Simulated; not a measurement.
# Ta2O5: random displacements

This session takes Ta2O5 and sets out to see what random moves of the atoms cost.

Method: DFT PBEsol, scalar-relativistic, plane waves, PAW.

1 further run of the same task is left out (set aside as unsound or not needed). Runs told in other sessions of the task aren't counted.

## 1. Starting point

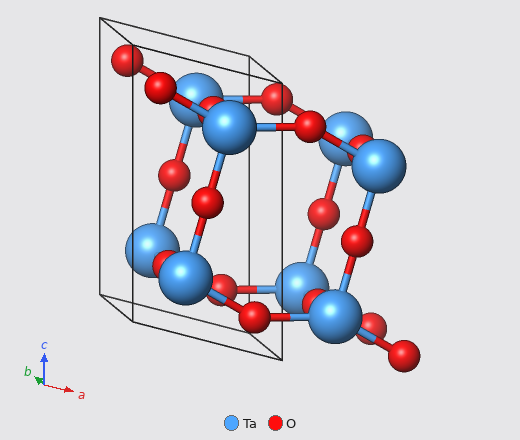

The starting structure, seen slightly off an axis (tantalum blue, oxygen red). 2×1×1 cells are drawn. Atoms on the faces are drawn again on the opposite ones.

As a file:

```cif
data_structure
_symmetry_space_group_name_H-M 'P 1'
_symmetry_Int_Tables_number 1
_cell_length_a 3.8395
_cell_length_b 3.8598
_cell_length_c 6.7788
_cell_angle_alpha 90.000
_cell_angle_beta 106.374
_cell_angle_gamma 90.000
_cell_volume 96.39
loop_
_atom_site_label
_atom_site_type_symbol
_atom_site_fract_x
_atom_site_fract_y
_atom_site_fract_z
_atom_site_occupancy
Ta1 Ta 0.64637 0.00000 0.79215 1
Ta2 Ta 0.35363 0.00000 0.20785 1
O1 O 0.65055 0.50000 0.79907 1
O2 O 0.34945 0.50000 0.20093 1
O3 O 0.18550 0.00000 0.87029 1
O4 O 0.81450 0.00000 0.12971 1
O5 O 0.50000 0.00000 0.50000 1
```

It goes back to an entry of the Materials Project, which need not be the stable form.

It is the result of an earlier relaxation at this level (volume 13.77 Å³/atom; gap on the mesh: 2.16 eV).

## 2. The reference cell

The reference gives a free energy of -22424.5646 eV, pressure 0.01 GPa, largest force 0.001 eV/Å and gap on the mesh 2.16 eV. It was computed beforehand with the settings of the runs below.

## 3. The scan: random displacements

All atoms are moved at random with no net shift, in some cells together with a random strain.

## 4. Point rms move = 0.376 Å

The input, input.yaml:

```yaml
crystal:
  lattice:
    - [3.8207319362, -0.0127652072, -0.0042165968]
    - [-0.0127461913, 3.8589630358, 0.0121941014]
    - [-1.8160542645, 0.0267469578, 6.5295928576]
  atoms:
    - { symbol: Ta, position: [0.7025575346, -0.0098870356, 0.7721666799] }
    - { symbol: Ta, position: [0.4405626213, 0.1238090571, 0.2276124668] }
    - { symbol: O, position: [0.6496647294, 0.4832006352, 0.7967300719] }
    - { symbol: O, position: [0.3942711901, 0.4329368445, 0.2395580276] }
    - { symbol: O, position: [0.1725820549, -0.0469077531, 0.8420609393] }
    - { symbol: O, position: [0.6788997657, 0.001987959, 0.0887087531] }
    - { symbol: O, position: [0.461462104, 0.0148602928, 0.5331630615] }
basis:
  ecutwfc: 420
kpoints:
  mp_grid: { grid: [8, 8, 4] }
hamiltonian:
  xc: pbesol
scf:
  occupations: { method: gaussian, width: 0.05 }
output:
  forces: true
  stress: true
  eigenvalues: true
```

Launch:

```console
$ dft run input.yaml --threads 2 --pin off --max-ram 5120MiB --backend cpu --events-out ev --progress --plain --runs-dir out
```

What it wrote:

```text
Warning: RAYON_NUM_THREADS=2 ignored (pool sized by the plan → 2); use --threads N
Engine: dft, aarch64-unknown-linux-gnu
Pseudopotentials: kind: paw
Pseudopotential: Ta, paw, valence charge 13, recommended cutoff 420 eV (normal), Ta.paw
Pseudopotential: O, paw, valence charge 6, recommended cutoff 420 eV (normal), O.paw
Functional definition: PBEsol
  exchange = pbesol_x
  correlation = pbesol_c
Crystal: 7 atoms, lattice volume = 96.241 Å³
Basis set: ecut = 420 eV, 1891 PW (Γ), exchange–correlation on 54×54×96 points (8 copies of the dense FFT grid, shifted against one another)
Bands: 35, of which v1, the nominal top of the filled ones, is band 28 counted from 1 (27 counted from 0)
Symmetry: 1 space group operations
Space group: P1 (ITA 1), of the structure as read, at distance tolerance 4.6e-5 Å
k-points: 132 of 256 (time reversal used)
Non-local potential: Ta, projectors of the file, l = 0: 3, l = 1: 2, l = 2: 2, l = 3: 1
Non-local potential: O, projectors of the file, l = 0: 2, l = 1: 2, l = 2: 1
PAW form: soft (Blöchl's): semilocal exchange-correlation on the pseudo side does not see the compensation charge
PAW frozen core: Ta, regenerated for the run's functional, and the local potential with it (the file was generated under x = pbe(κ = 0.804, μ = 0.2195149727645171), c = pbe(β = 0.06672455060314922))
PAW frozen core: O, regenerated for the run's functional, and the local potential with it (the file was generated under x = pbe(κ = 0.804, μ = 0.2195149727645171), c = pbe(β = 0.06672455060314922))
PAW one-centre angular grid: Ta, 590 points (default); XC on 64 Gauss nodes
PAW one-centre angular grid: O, 110 points (default); XC on 64 Gauss nodes
Initial density: superposition of atomic densities (neutral atoms: chi_scale 0, normalization atom), corrected by the library's trained network
Initial wavefunctions: pseudopotential atomic-orbital guess
Functional: x = pbesol(κ = 0.804, μ = 0.12345679012345678), c = pbesol(β = 0.046)
SCF iter   1: F=—  HF=-22398.380860 eV  |F-HF|=—  |Δ(HF+E_count)|=         —  Δρ=5.79e-2  dr2=2.27e0  ethr=1.77e-3  ⟨swp⟩=6.0  Hψ=19921  notcnv=0
preconditioner: auto → Resta (q_TF=auto, 2.493 Å⁻¹)  ε∞=4.6  [insulator: Δε(μ)=1.551 eV  Ē_g=12.634 eV  σ=0.050 eV  W_gap=1.00  n_scr=26 (ndim 8)  ℏωp=23.9 eV  f_vac=0.170  D(μ)=0.00/eV (n_scr^D=0)  ε∞_Penn≈4.6  vacuum switching on, ρ_ref=1.2e-2 e/Å³]
SCF iter   2: F=—  HF=-22397.781841 eV  |F-HF|=—  |Δ(HF+E_count)|=   5.99e-1  Δρ=2.22e-2  dr2=4.82e-1  ethr=1.77e-3  ⟨swp⟩=2.1  Hψ=9785  notcnv=0  defer=259
SCF iter   3: F=—  HF=-22397.699787 eV  |F-HF|=—  |Δ(HF+E_count)|=   8.21e-2  Δρ=1.06e-2  dr2=1.15e-1  ethr=8.61e-4  ⟨swp⟩=3.0  Hψ=8489  notcnv=0  defer=130
automatic band count: iteration 3 solves 34 bands in place of 35: the levels show a gap, and the empty bands left out lie too high to hold charge; the band table lists the bands solved (type scf.n_extra_bands for more)
SCF iter   4: F=—  HF=-22397.698229 eV  |F-HF|=—  |Δ(HF+E_count)|=   1.56e-3  Δρ=4.10e-3  dr2=1.54e-2  ethr=2.05e-4  ⟨swp⟩=2.2  Hψ=7791  notcnv=0  defer=130
SCF iter   5: F=—  HF=-22397.699546 eV  |F-HF|=—  |Δ(HF+E_count)|=   1.32e-3  Δρ=1.63e-3  dr2=2.23e-3  ethr=2.76e-5  ⟨swp⟩=2.3  Hψ=8287  notcnv=0  defer=174
SCF iter   6: F=—  HF=-22397.700636 eV  |F-HF|=—  |Δ(HF+E_count)|=   1.09e-3  Δρ=6.76e-4  dr2=3.57e-4  ethr=3.98e-6  ⟨swp⟩=2.0  Hψ=6591  notcnv=0  defer=174
SCF iter   7: F=—  HF=-22397.700670 eV  |F-HF|=—  |Δ(HF+E_count)|=   3.45e-5  Δρ=2.26e-4  dr2=3.94e-5  ethr=6.38e-7  ⟨swp⟩=2.0  Hψ=6798  notcnv=0  defer=174
SCF iter   8: F=—  HF=-22397.700793 eV  |F-HF|=—  |Δ(HF+E_count)|=   1.23e-4  Δρ=5.94e-5  dr2=3.47e-6  ethr=7.03e-8  ⟨swp⟩=2.0  Hψ=6152  notcnv=0  defer=63
automatic band count: iteration 8 solves 33 bands in place of 34: the levels show a gap, and the empty bands left out lie too high to hold charge; the band table lists the bands solved (type scf.n_extra_bands for more)
SCF iter   9: F=—  HF=-22397.700796 eV  |F-HF|=—  |Δ(HF+E_count)|=   3.23e-6  Δρ=4.47e-5  dr2=1.62e-6  ethr=6.20e-9  ⟨swp⟩=2.0  Hψ=6846  notcnv=0  defer=63
SCF iter  10: F=-22397.700796 eV  HF=-22397.700796 eV  |F-HF|=5.13e-8  |Δ(HF+E_count)|=   1.33e-7  Δρ=8.98e-6  dr2=8.04e-8  ethr=1.79e-10  ⟨swp⟩=7.6  Hψ=21061  notcnv=0
SCF 1 converged in 10 iterations: F = -22397.700796 eV  dr2 = 8.04e-8
SCF converged after 10 iterations
Free energy (F): -22397.700796 eV
Harris-Foulkes:  -22397.700796 eV  (|F-HF|=5.13e-8)
Internal energy: -22397.700796 eV  (E = F + TS)
E sigma→0 (E₀):  -22397.700796 eV
Fermi energy:    9.142036 eV
--- Per-component energies (eV) ---
  E_band       = -544.818031
  E_kinetic    = 1658.887155
  E_local      = -4821.580491  (includes V_loc(G=0)·N_el)
  E_nonlocal   = 308.941738
  E_hartree    = 1810.118061
  E_xc         = -801.562736
  E_vxc        = -878.162395  (∫ρ·V_xc dr)
  E_paw        = -17328.849783  (= ΣΔE_a)
  E_vpaw       = -433.145764  (= ΣTr[D̂ρ^β])
  E_aug_tail   = 0.013191  (compensation charges beyond the density's cutoff)
  E_ewald      = -3224.271664
  E_core_change = 0.603732  (= ΣΔE_core)
  E_smearing   = -0.000000  (= −TS)
  E_closure    = 0.000000  (closes the sum)
  Σ components = -22397.700796   (vs F -22397.700796, Δ=0.00e0)
--- Forces (eV/Å), atoms counted from 1 ---
  atom   1  Ta    -3.35032281    -0.67331830    10.86482831
  atom   2  Ta    -3.51994152  -108.47439978     5.71328276
  atom   3  O      0.29289581     0.33672108     0.50714437
  atom   4  O    -15.94577527   112.08943642     5.43376605
  atom   5  O      4.58118643     0.33707029     1.07944026
  atom   6  O     19.91757384    -3.89633196   -10.05583171
  atom   7  O     -1.97560389     0.28086040   -13.54275072
  max |Σ_I F_I| component: 1.21e-4 eV/Å
--- Stress (GPa, compression-positive) ---
       61.413517     -46.778608     -15.207961
      -46.778607     232.493626      19.193486
      -15.207962      19.193486      53.554059
  P = ⅓ Tr σ = 115.8204 GPa (1158.204 kbar)
--- Band table (eV; the first three rows and the last of 132) ---
  k-point 0: bands = ["-60.8561", "-58.4840", "-33.0108", "-27.2815", "-26.4002", "-26.2008", "-25.3669", "-25.0345", "-11.1025", "-9.6249", "-8.8786", "-8.5375", "-8.3087", "-1.8066", "-1.6116", "1.5797", "1.7070", "2.3927", "3.8683", "4.1347", "4.6577", "5.0813", "5.7838", "6.1517", "6.4921", "6.9678", "7.0190", "7.5564", "9.9183", "11.4653", "12.4908", "13.0126", "13.5382"]
  k-point 1: bands = ["-60.8560", "-58.4840", "-33.0108", "-27.2778", "-26.3843", "-26.2214", "-25.3680", "-25.0344", "-10.9824", "-9.7694", "-8.8773", "-8.5393", "-8.3099", "-1.8170", "-1.6134", "1.5299", "1.8239", "2.6748", "3.6602", "4.1935", "4.5752", "4.9974", "5.7439", "6.0640", "6.5162", "6.9290", "7.0387", "7.5620", "10.1308", "11.6878", "12.4930", "12.7641", "13.3177"]
  k-point 2: bands = ["-60.8560", "-58.4840", "-33.0108", "-27.2741", "-26.3628", "-26.2477", "-25.3690", "-25.0343", "-10.8256", "-9.9501", "-8.8765", "-8.5408", "-8.3111", "-1.8264", "-1.6149", "1.4942", "1.9441", "3.0434", "3.5070", "4.1117", "4.3590", "5.1079", "5.5734", "6.0064", "6.5650", "6.8912", "7.0561", "7.5684", "10.4053", "11.9374", "12.3225", "12.6415", "13.0601"]
  k-point 131: bands = ["-60.8542", "-58.4820", "-33.0478", "-27.3095", "-26.3976", "-26.2312", "-25.4722", "-25.1571", "-10.4243", "-9.6344", "-8.1302", "-7.8547", "-7.0313", "-2.0300", "-1.8763", "0.5596", "1.8334", "2.6274", "2.9670", "3.1932", "3.5005", "3.6034", "4.0380", "4.6923", "5.4645", "6.3993", "7.6052", "8.3697", "10.2621", "11.4637", "13.2626", "13.8382", "14.7259"]
```

It took 23 s on 2 threads of Arm Neoverse V2, shared host; peak memory 0.55 GiB.

## 5. Point rms move = 0.219 Å

The input, input.yaml:

```yaml
crystal:
  lattice:
    - [3.710760462, 0.1252727846, -0.0802497194]
    - [0.1266998094, 3.8930362639, 0.1065303419]
    - [-1.8922867657, 0.1186728513, 6.4493131523]
  atoms:
    - { symbol: Ta, position: [0.6327948198, -0.0285213012, 0.7684283906] }
    - { symbol: Ta, position: [0.3811013389, 0.0087523548, 0.1931972107] }
    - { symbol: O, position: [0.704627116, 0.4994170804, 0.8146085602] }
    - { symbol: O, position: [0.2778751356, 0.5018445811, 0.2123740043] }
    - { symbol: O, position: [0.1555096743, -0.0234480647, 0.8405393391] }
    - { symbol: O, position: [0.7953243481, 0.0200539459, 0.1470439696] }
    - { symbol: O, position: [0.5527675673, 0.0219014038, 0.5238085255] }
basis:
  ecutwfc: 420
kpoints:
  mp_grid: { grid: [8, 8, 4] }
hamiltonian:
  xc: pbesol
scf:
  occupations: { method: gaussian, width: 0.05 }
output:
  forces: true
  stress: true
  eigenvalues: true
  write_density: true
  write_potential: true
  elf: true
  volumetric_format: npy
```

Launch:

```console
$ dft run input.yaml --threads 2 --pin off --max-ram 5120MiB --backend cpu --events-out ev --progress --plain --runs-dir out
```

What it wrote:

```text
Warning: RAYON_NUM_THREADS=2 ignored (pool sized by the plan → 2); use --threads N
[... 7 set-up lines as earlier in the session ...]
Crystal: 7 atoms, lattice volume = 92.401 Å³
Basis set: ecut = 420 eV, 1815 PW (Γ), exchange–correlation on 50×54×90 points (8 copies of the dense FFT grid, shifted against one another)
Bands: 35, of which v1, the nominal top of the filled ones, is band 28 counted from 1 (27 counted from 0)
[... 1 set-up line as earlier in the session ...]
Space group: P1 (ITA 1), of the structure as read, at distance tolerance 4.5e-5 Å
k-points: 132 of 256 (time reversal used)
[... 10 set-up lines as earlier in the session ...]
SCF iter   1: F=—  HF=-22421.047855 eV  |F-HF|=—  |Δ(HF+E_count)|=         —  Δρ=1.61e-2  dr2=2.32e-1  ethr=1.77e-3  ⟨swp⟩=6.0  Hψ=19606  notcnv=0
preconditioner: auto → Resta (q_TF=auto, 2.510 Å⁻¹)  ε∞=5.3  [insulator: Δε(μ)=1.506 eV  Ē_g=11.829 eV  σ=0.050 eV  W_gap=1.00  n_scr=28 (ndim 8)  ℏωp=24.4 eV  f_vac=0.136  D(μ)=0.00/eV (n_scr^D=0)  ε∞_Penn≈5.3]
SCF iter   2: F=—  HF=-22420.998044 eV  |F-HF|=—  |Δ(HF+E_count)|=   4.98e-2  Δρ=4.66e-3  dr2=2.38e-2  ethr=4.15e-4  ⟨swp⟩=2.0  Hψ=8207  notcnv=0  defer=267
SCF iter   3: F=—  HF=-22420.994053 eV  |F-HF|=—  |Δ(HF+E_count)|=   3.99e-3  Δρ=2.05e-3  dr2=6.88e-3  ethr=4.25e-5  ⟨swp⟩=2.0  Hψ=6641  notcnv=0  defer=267
SCF iter   4: F=—  HF=-22420.993222 eV  |F-HF|=—  |Δ(HF+E_count)|=   8.31e-4  Δρ=1.46e-3  dr2=2.26e-3  ethr=1.23e-5  ⟨swp⟩=2.0  Hψ=6400  notcnv=0  defer=267
SCF iter   5: F=—  HF=-22420.992819 eV  |F-HF|=—  |Δ(HF+E_count)|=   4.03e-4  Δρ=2.95e-4  dr2=1.48e-4  ethr=4.04e-6  ⟨swp⟩=2.0  Hψ=6529  notcnv=0  defer=267
SCF iter   6: F=—  HF=-22420.992890 eV  |F-HF|=—  |Δ(HF+E_count)|=   7.15e-5  Δρ=1.34e-4  dr2=1.99e-5  ethr=2.64e-7  ⟨swp⟩=2.0  Hψ=6508  notcnv=0  defer=267
SCF iter   7: F=—  HF=-22420.992980 eV  |F-HF|=—  |Δ(HF+E_count)|=   9.00e-5  Δρ=1.02e-4  dr2=9.44e-6  ethr=3.55e-8  ⟨swp⟩=2.0  Hψ=7044  notcnv=0  defer=267
SCF iter   8: F=—  HF=-22420.992985 eV  |F-HF|=—  |Δ(HF+E_count)|=   4.24e-6  Δρ=2.41e-5  dr2=6.72e-7  ethr=1.69e-8  ⟨swp⟩=2.0  Hψ=6471  notcnv=0  defer=267
SCF iter   9: F=—  HF=-22420.992987 eV  |F-HF|=—  |Δ(HF+E_count)|=   2.01e-6  Δρ=1.48e-5  dr2=1.82e-7  ethr=1.20e-9  ⟨swp⟩=2.0  Hψ=6996  notcnv=0  defer=267
SCF iter  10: F=-22420.992987 eV  HF=-22420.992987 eV  |F-HF|=5.44e-8  |Δ(HF+E_count)|=   2.18e-7  Δρ=6.51e-6  dr2=3.73e-8  ethr=1.79e-10  ⟨swp⟩=14.5  Hψ=33428  notcnv=0
SCF 1 converged in 10 iterations: F = -22420.992987 eV  dr2 = 3.73e-8
SCF converged after 10 iterations
Free energy (F): -22420.992987 eV
Harris-Foulkes:  -22420.992987 eV  (|F-HF|=5.44e-8)
Internal energy: -22420.992987 eV  (E = F + TS)
E sigma→0 (E₀):  -22420.992987 eV
Fermi energy:    9.109692 eV
--- Per-component energies (eV) ---
  E_band       = -516.276836
  E_kinetic    = 1614.477632
  E_local      = -4310.596624  (includes V_loc(G=0)·N_el)
  E_nonlocal   = 283.729222
  E_hartree    = 1592.453492
  E_xc         = -796.892155
  E_vxc        = -872.900006  (∫ρ·V_xc dr)
  E_paw        = -17312.851605  (= ΣΔE_a)
  E_vpaw       = -415.904510  (= ΣTr[D̂ρ^β])
  E_aug_tail   = 0.012839  (compensation charges beyond the density's cutoff)
  E_ewald      = -3491.929521
  E_core_change = 0.603732  (= ΣΔE_core)
  E_smearing   = -0.000000  (= −TS)
  E_closure    = 0.000000  (closes the sum)
  Σ components = -22420.992987   (vs F -22420.992987, Δ=0.00e0)
--- Forces (eV/Å), atoms counted from 1 ---
  atom   1  Ta    -2.75950890    -0.50414397    12.89152229
  atom   2  Ta    -7.84337973    -0.06413238     2.05725240
  atom   3  O     -1.09765581    -1.29280194    -0.18191821
  atom   4  O      1.21797307     0.27134264     0.07547135
  atom   5  O      2.83808857     0.77304936     3.18195979
  atom   6  O      6.60729962     0.09060180    -1.72317410
  atom   7  O      1.03727003     0.72615505   -16.30114282
  max |Σ_I F_I| component: 8.69e-5 eV/Å
--- Stress (GPa, compression-positive) ---
       44.924508      -2.085133      -4.477556
       -2.085133      -8.706158      -6.691862
       -4.477557      -6.691862      39.303330
  P = ⅓ Tr σ = 25.1739 GPa (251.739 kbar)
--- Band table (eV; the first three rows and the last of 132) ---
  k-point 0: bands = ["-60.2811", "-58.7892", "-27.4713", "-26.9572", "-26.6777", "-26.6390", "-25.5845", "-25.3178", "-11.3194", "-10.4100", "-9.3971", "-9.0213", "-8.2725", "1.8444", "2.5915", "3.0925", "3.5426", "3.7876", "4.1478", "4.6111", "4.9533", "5.2935", "5.5199", "6.2875", "6.3395", "7.0319", "7.2071", "7.6197", "10.1101", "11.2264", "11.5207", "12.2968", "12.7523", "13.7899", "14.1885"]
  k-point 1: bands = ["-60.2811", "-58.7892", "-27.4699", "-26.9258", "-26.7092", "-26.6427", "-25.5844", "-25.3179", "-11.2795", "-10.3831", "-9.4806", "-9.0040", "-8.2680", "1.4989", "2.6003", "3.1564", "3.6302", "4.0930", "4.2133", "4.6113", "4.9958", "5.1978", "5.4792", "6.2947", "6.3619", "7.0416", "7.1146", "7.6443", "10.0126", "11.2980", "11.5028", "12.3303", "13.0937", "13.7731", "14.1681"]
  k-point 2: bands = ["-60.2811", "-58.7892", "-27.4685", "-26.8778", "-26.7594", "-26.6441", "-25.5843", "-25.3180", "-11.2393", "-10.3478", "-9.5689", "-8.9906", "-8.2638", "1.2795", "2.4562", "3.2904", "3.7583", "4.1175", "4.4457", "4.6784", "5.0561", "5.1138", "5.3903", "6.2882", "6.3854", "7.0195", "7.0528", "7.6693", "9.9274", "11.3473", "11.5238", "12.3606", "13.3074", "13.7944", "14.2812"]
  k-point 131: bands = ["-60.2789", "-58.7866", "-27.6519", "-26.8869", "-26.7329", "-26.7272", "-25.7770", "-25.4166", "-9.6808", "-9.2476", "-8.9726", "-8.0861", "-7.1313", "0.6037", "1.3046", "2.0515", "2.1734", "2.7321", "2.8305", "2.8858", "3.0342", "3.1024", "3.8418", "5.1713", "5.7420", "7.1055", "7.3135", "8.2834", "12.0219", "12.3737", "13.4176", "14.0626", "14.3539", "14.6598", "14.9611"]
```

Wall time 28 s (2 threads of Arm Neoverse V2, shared host); peak memory 0.55 GiB.

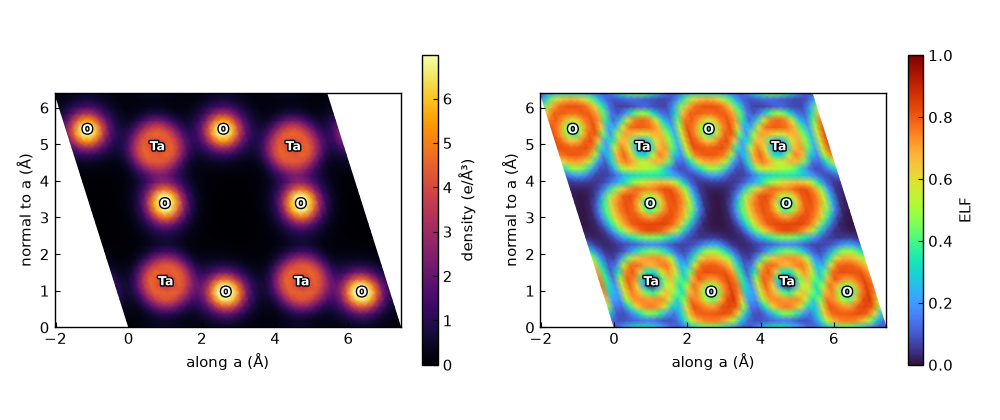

Density (left) and ELF (right) in a lattice plane of the grid's cell (edges 3.71 and 6.72 Å, at 0.009 of the third edge), which holds Ta and O. Only atoms in the plane are labelled. Both are smooth fields of the valence electrons: close to the nuclei they are not physical.

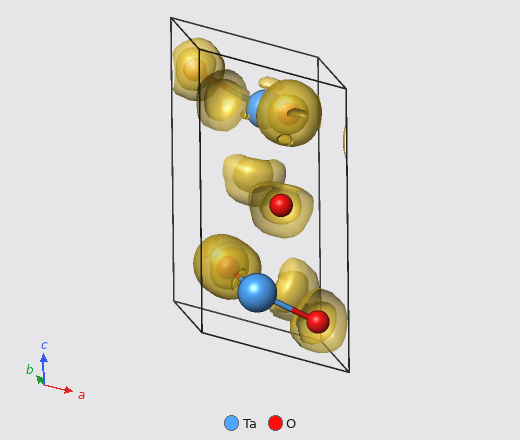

Surface of ELF = 0.79, drawn in one cell.

Outside the cores ELF peaks at 0.86 in the shell around O, 0.7 Å from O; 0.85 beside O, off the lines to its neighbours, 0.6 Å from O.

(Part 1 of 2 ends here.)
